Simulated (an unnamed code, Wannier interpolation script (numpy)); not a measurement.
# Strain and the Hall conductivities of ZrH, part 2 of 2

How sensitive is the Hall response of ZrH to the lattice?

unnamed code; LDA, plane waves, spinors with spin–orbit coupling; Wannier interpolation.

So far, spin Hall conductivity: step 4 (sums over the zone) -78; step 7 (Berry-phase sums) -55.

## Step 8: The state with spin–orbit coupling, the unnamed code

Level of this step: LDA plane-wave DFT on spinors with spin-orbit coupling, PAW potentials (unnamed code).

The cell is changed (volume strain -0.030, counted from the unstrained cell), and the chain is run anew.

The cell differs from the one that the last finished run ended in (a 3.484 → 3.383 Å, b 3.484 → 3.383 Å, c 3.484 → 3.383 Å).

Contents of input.yaml:

```yaml
crystal:
  lattice:
    - [-1.62730173, 1.62730173, 2.47910031]
    - [1.62730173, -1.62730173, 2.47910031]
    - [1.62730173, 1.62730173, -2.47910031]
  atoms:
    - { symbol: Zr, position: [0.0, 0.0, 0.0] }
    - { symbol: H, position: [0.75, 0.25, 0.5] }
kpoints:
  mp_grid: { grid: [9, 9, 9] }
  band_path:
    path:
      - [0.0, 0.0, 0.0]
      - [0.0, 0.0, 0.5]
      - [0.25, 0.25, 0.25]
      - [0.0, 0.5, 0.0]
      - [0.0, 0.0, 0.0]
      - [0.5, 0.5, -0.5]
    npoints: 15
scf:
  occupations: { method: fermi_dirac, width: 0.05 }
  n_extra_bands: 17
  max_iter: 120
hamiltonian:
  xc: lda
magnetization:
  noncollinear: true
  spin_orbit: true
output:
  write_bands: true
  eigenvalues: true
checkpoint:
  write: ck
```

On the command line:

```bash
dft run input.yaml --threads 4 --pin off --max-ram 9216MiB --backend cpu --events-out ev --progress --plain --runs-dir out
```

Numbers of over 12 decimals in the logs are rounded to 6 here.

Log:

```text
[...]
Crystal: 2 atoms, lattice volume = 26.260 Å³
Basis set: ecut = 420 eV, 541 PW (Γ)
Bands: 30, of which v1, the nominal top of the filled ones, is band 13 counted from 1 (12 counted from 0)
Symmetry: 8 space group operations + 8 with time reversal
[...]
k-points: 75 of 729 (time reversal used)
Projection manifold: j_resolved (fully-relativistic pseudo-atomic orbitals)
[...]
k-point 0: bands = [... 9 lower, 4.3700, 12.3870, 12.3870, 13.0113, 13.0113, 13.0650, 13.0650, 14.5966, ... 13 higher]
  k-point 1: bands = [... 9 lower, 4.7549, 12.0071, 12.0111, 12.7107, 12.7122, 13.2392, 13.2422, 14.6379, ... 13 higher]
  k-point 2: bands = [... 9 lower, 5.6867, 10.7081, 10.7092, 13.5500, 13.5541, 13.6788, 13.6929, 13.8793, ... 13 higher]
  k-point 74: bands = [... 9 lower, 6.9831, 9.6730, 9.6742, 12.1961, 12.2193, 16.3232, 16.3400, 16.8701, ... 13 higher]
[key lines of the parts left out:]
SCF converged after 6 iterations
Magnetization: |M| = 0.0000 μB,  M = (+0.0000, +0.0000, +0.0000) μB
Free energy (F): -4094.673677 eV
Fermi energy:    12.241561 eV
```

It took 3.2 s on 4 threads of Intel Xeon Platinum 8488C (Sapphire Rapids), shared host; peak memory 0.53 GiB; 11 s of CPU time.

Read from the output:

```
Fermi energy : 12.24 eV
```

The run, held to time reversal, converged; its Fermi energy lies at 12.24 eV on this program's zero.

## Step 9: Wannier functions

The Wannier step is made anew for this run.

Trial orbitals: Zr 5s, Zr 5p, Zr 4d and H 1s (20 spinor functions). The windows are counted from the Fermi energy of the run before: outer to 44.7 eV above it, frozen to 3.0 eV.

input.yaml, the sections that differ from step 8:

```yaml
kpoints:
  mp_grid: { grid: [9, 9, 9] }
checkpoint:
  read: ck
output:
  wannier:
    kmesh: [6, 6, 6]
    projections:
      - { species: Zr, l: s, shell: 5 }
      - { species: Zr, l: p, shell: 5 }
      - { species: Zr, l: d, shell: 4 }
      - { species: H, l: s, shell: 1 }
    seedname: w
    disentanglement: { window: [4.22, 56.94], frozen_window: [4.22, 15.24] }
# crystal, scf, hamiltonian, magnetization: as in step 8
```

Log:

```text
[...]
Crystal: 2 atoms, lattice volume = 26.260 Å³
Basis set: ecut = 420 eV, 541 PW (Γ)
Bands: 30, of which v1, the nominal top of the filled ones, is band 13 counted from 1 (12 counted from 0)
Symmetry: 8 space group operations + 8 with time reversal
[...]
k-points: 75 of 729 (time reversal used)
Projection manifold: j_resolved (fully-relativistic pseudo-atomic orbitals)
[...]
k-point 0: bands = [... 9 lower, 4.3700, 12.3870, 12.3870, 13.0113, 13.0113, 13.0650, 13.0650, 14.5967, ... 13 higher]
  k-point 1: bands = [... 9 lower, 4.7549, 12.0071, 12.0111, 12.7107, 12.7122, 13.2392, 13.2422, 14.6379, ... 13 higher]
  k-point 2: bands = [... 9 lower, 5.6867, 10.7082, 10.7092, 13.5501, 13.5541, 13.6788, 13.6929, 13.8793, ... 13 higher]
  k-point 74: bands = [... 9 lower, 6.9831, 9.6731, 9.6742, 12.1961, 12.2193, 16.3233, 16.3400, 16.8701, ... 13 higher]
[key lines of the parts left out:]
SCF converged after 2 iterations
Magnetization: |M| = 0.0000 μB,  M = (+0.0000, +0.0000, +0.0000) μB
Free energy (F): -4094.673677 eV
Fermi energy:    12.241590 eV
```

The job ended after 14 s (4 threads; peak memory 0.88 GiB).

The run wrote the overlaps, projections and energies for the next step.

## Step 10: Berry-phase sums

The script again builds its own model from the overlaps and sums it.

Contents of berry.in:

```
seed = w
model = projections
fermi_energy = 12.24156
temperature = 300
threads = 4
electrons = 5
meshes = 30 30 30  66 66 66  96 96 96
reduce_mesh = true
outer_window = 4.22 56.28
frozen_window = 4.22 15.24
subspace_iterations = 15
spread_steps = 150
start = atomic
l_leaves_out = 2  # p shells of the metals
broadening = 0.05
plane = -0.5 -0.5 -0.0  1 0 0  0 1 0
plane_points = 61
node_window = 0.2
node_mesh = 14
bands_file = bands.tsv
path = 0 0 0  -0 0 0.5  0.25 0.25 0.25  -0 0.5 0  0 0 0  0.5 0.5 -0.5
check_window = 1.5
```

On the command line:

```bash
python berry.py berry.in
```

Log:

```text
Wannier interpolation of Berry-phase quantities

 bands 66, functions 20, k-points 216 (6 6 6), neighbours 10
 states in the outer window: 50 to 57; frozen: 6 to 10
 subspace: Omega_I = 19.3568 A^2 after 15 iterations; least singular value of the projections 7.86e-02; spread descent 150 steps; share on the trial orbitals 0.9824
 total spread 24.3115 A^2
   n      centre (A)                     spread (A^2)
   1    0.0401    0.0978   -0.8324     1.2767
   2    0.0288   -0.1834   -0.8656     1.2624
   3    0.2796   -0.0644    0.7512     1.3008
   4    0.2623    0.0536    0.7840     1.2822
   5   -0.5387    0.2638    0.4723     1.3189
   6   -0.6579   -0.1075    0.4210     1.3062
[...]
sums are averaged over 16 operations of the point group (8 with time reversal)
 Fermi level of the model for 5 electrons at 300 K: 12.2187 eV (-23 meV from the typed one)

 bands on the path within 1.5 eV of the Fermi level: miss against the run's own, r.m.s. 9.0 meV, largest 68 meV (608 levels)
 model ready after 30 s

 anomalous Hall conductivity at the Fermi level (S/cm)
   mesh            T = 0: yz          zx          xy    |  T: yz          zx          xy       seconds   points summed
   30   30   30          0.0         0.0         0.0  |         0.0         0.0         0.0       8.1     27000
   66   66   66          0.0         0.0         0.0  |         0.0         0.0         0.0       7.9     27216
   96   96   96          0.0         0.0         0.0  |         0.0         0.0         0.0      21.5     75384
 mesh 30 30 30: spin Hall z:xy x:yz y:zx     -89.5    -126.2    -116.5; orbital    3127.1    2238.4    3032.5; Nernst   0.000   0.000   0.000
 mesh 66 66 66: spin Hall z:xy x:yz y:zx     -89.0    -126.6    -110.8; orbital    3128.3    2237.9    3033.7; Nernst   0.000   0.000   0.000
 mesh 96 96 96: spin Hall z:xy x:yz y:zx     -90.1    -128.1    -110.0; orbital    3128.1    2237.8    3033.5; Nernst   0.000   0.000   0.000
 largest part removed by the averaging on the shifted mesh 30 30 30 (noise of model and mesh): ahc 2, shc 19, ohc 8

 at the Fermi level, T = 300 K: states below 5.000, density of states 1.501 /eV a cell
[...]
plasma energies xx yy zz (eV):    4.128    4.128    5.462
[...]
spin Hall conductivity ((hbar/e) S/cm); rows current, columns field
   x         0.0        0.0        0.0
             0.0        0.0     -128.1
             0.0      110.0        0.0
   y         0.0        0.0      128.1
             0.0        0.0        0.0
          -110.0        0.0        0.0
   z         0.0      -90.1        0.0
            90.1        0.0        0.0
             0.0        0.0        0.0
 orbital (atom-centred) Hall conductivity ((hbar/e) S/cm); rows current, columns field
   x         0.0        0.0        0.0
             0.0        0.0     2237.8
             0.0    -3033.5        0.0
   y         0.0        0.0    -2237.8
             0.0        0.0        0.0
          3033.5        0.0        0.0
   z         0.0     3128.1        0.0
         -3128.1        0.0        0.0
             0.0        0.0        0.0
 Berry curvature dipole D_ab:   0.0000  -0.0370   0.0000  -0.0370   0.0000   0.0000   0.0000   0.0000   0.0000

[...]
curvature map on 61 x 61 points: largest |Omega| x y z (A^2)       40.0       18.0       31.9

 touching points of neighbouring bands within 0.2 eV: 11 found (2 s; the search isn't exhaustive)
    k (fractional)              lower band  E-EF (eV)  Chern number
   0.4490  -0.1344   0.0814        5      -0.056 line or unresolved
  -0.0802   0.4225   0.1150        5      -0.023 line or unresolved
   0.2084  -0.2483   0.2082        5       0.192 line or unresolved
   0.1292  -0.3809   0.3790        5      -0.071 line or unresolved
   0.2876  -0.1187  -0.3204        5       0.156 line or unresolved
  -0.3333  -0.3333   0.3333        5      -0.054 line or unresolved
   0.1172  -0.4275  -0.1151        5      -0.109 line or unresolved
   0.3333   0.3333  -0.3333        5      -0.054 line or unresolved
   0.0076   0.0083  -0.0072        3       0.163 line or unresolved
  -0.5000  -0.5000   0.5000        5       0.126 line or unresolved
   0.4263  -0.1067  -0.4180        5      -0.026 line or unresolved

 done after 72 s
```

Run time: 72 s. Hardware: 4 threads; peak memory 0.73 GiB.

Counting electrons on the dense mesh moves the Fermi energy by -23 meV from the typed one; the mesh and smearing of the self-consistent run and the miss of the model all enter. All sums of the script use the moved value.

The model follows the run's bands within 1.5 eV of the Fermi energy to 9.0 meV r.m.s. and 68 meV at worst, inside the 50 and 400 meV that were set as limits.

On the meshes from coarse to fine the spin Hall component z:xy at 300 K reads -90, -89 and -90 (hbar/e) S/cm. The last step changes it by about 1 %, so at the Fermi energy the sum has settled for this model.

## Step 11: Side by side

```csv
run,spin Hall conductivity ((hbar/e) S/cm),"miss along the path near the Fermi energy, r.m.s. (eV)",core-minutes
unstrained,-78,0.00748,5.5
volume strain +0.060,-55,0.00488,5.8
volume strain -0.030,-90,0.00903,5.9
```

The runs together, line z:xy. The spin Hall conductivity, z:xy by shift of the Fermi energy, zero at the neutral filling; values in (hbar/e) S/cm:

```csv
shift of the Fermi energy (eV),unstrained,volume strain +0.060,volume strain -0.030
-1.4,81.5,54.1,85.8
-1.2,89.4,86.4,89
-1.0,74.3,74.2,82.3
-0.8,155,119,152
-0.6,-49.2,-44.2,-51.1
-0.4,-131,-125,-147
-0.2,-130,-103,-132
0.0,-77.5,-55.2,-90.1
0.2,-85.1,-77.5,-85.9
0.4,-218,-254,-215
0.6,-480,-532,-477
0.8,-610,-636,-588
1.0,-499,-483,-510
1.2,-394,-387,-423
1.4,-189,-67.4,-254
```

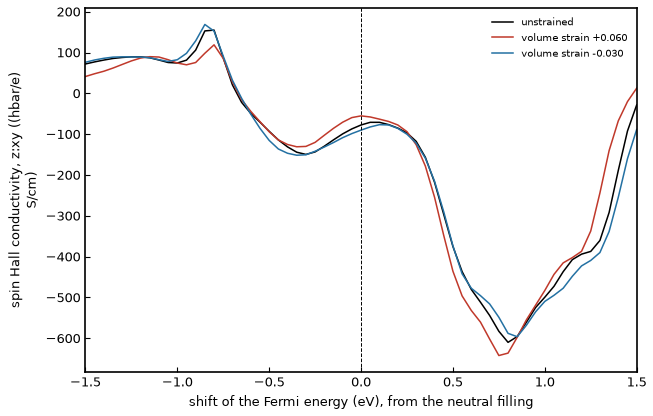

Spin Hall conductivity, z:xy against shift of the Fermi energy.

The three components z:xy, x:yz and y:zx, in (ħ/e) S/cm:

```csv
run,z:xy,x:yz,y:zx
unstrained,-78,-121,-102
volume strain +0.060,-55,-129,-99
volume strain -0.030,-90,-128,-110
```

## Step 12: Summary of results

| Property | Result |
| --- | --- |
| spin Hall conductivity z:xy, unstrained | -78 (hbar/e) S/cm |
| spin Hall conductivity z:xy, volume strain +0.060 | -55 (hbar/e) S/cm |
| spin Hall conductivity z:xy, volume strain -0.030 | -90 (hbar/e) S/cm |

What this shows: The component that moves most, z:xy, spans -90 to -55 (ħ/e) S/cm over the 3 runs whose values stand. Atoms moved with the cell and were not relaxed. The key l_leaves_out is set in some of the runs alone, so the orbital Hall values in their logs rest on different operators. Only the intrinsic part is computed; wherever there are carriers, scattering adds side-jump and skew parts of either sign. The cell comes from a database of computed structures and need not be a phase that has been made.

[Logs and program files are shortened in this print: banners, set-up blocks, solver, clock and traceback lines can be left out without a mark of their own.]

[Logs are printed without paths, hosts, clocks, repeated set-up lines and the standing remarks that a program may print on its own settings, such as how far it seeks lower states.]

[Hosts, paths, dates, database ids (printed as entryN), source tags and the programs' standing remarks are cut or masked in the printed files.]

[Where a cell is said to come from a database of computed structures, the database is the Materials Project.]

[Lattice constants of own cells that a recipe calls measured were typed without a cited source.]
